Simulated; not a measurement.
# How the lattice of Pt takes up heat

Pt (space group Fm3̄m, No. 225), with a = 3.922 Å. The phonons behind the curve were computed with PBEsol by linear response on a 4 × 4 × 4 mesh of wavevectors (a plane-wave cutoff of 420 eV and 24 × 24 × 24 k-points).

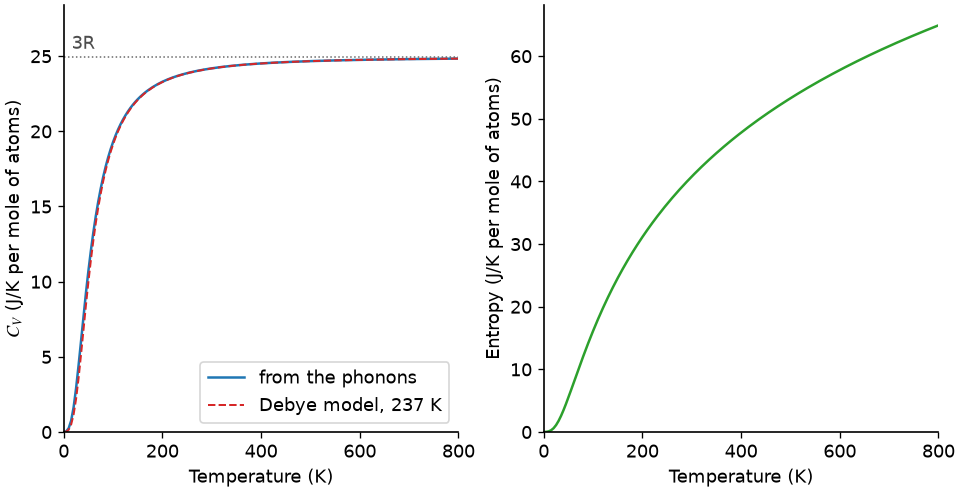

At 300 K the heat capacity is 24.2 J/K per mole of atoms, 97 % of the classical 3R = 24.9. Half of 3R is reached at 57 K and 90 % at 160 K. The highest phonon frequency is 197 cm⁻¹, which corresponds to 283 K: far below that temperature the stiffest modes are hardly excited. The dashed line is a Debye model with 237 K, taken from the second moment of the spectrum. It departs most near 35 K, where it is 0.9 J/K lower than the sum over the computed modes. The vibrational entropy at 300 K is 40.8 J/K per mole of atoms. All of this is harmonic, at constant volume.

Run time: 3.8 min on 4 threads of Intel Xeon Platinum 8559C (Emerald Rapids), shared host (DFPT phonons, PBEsol, Pt, 1 atom, k-mesh 24×24×24, cutoff 420 eV, q-mesh 4×4×4).
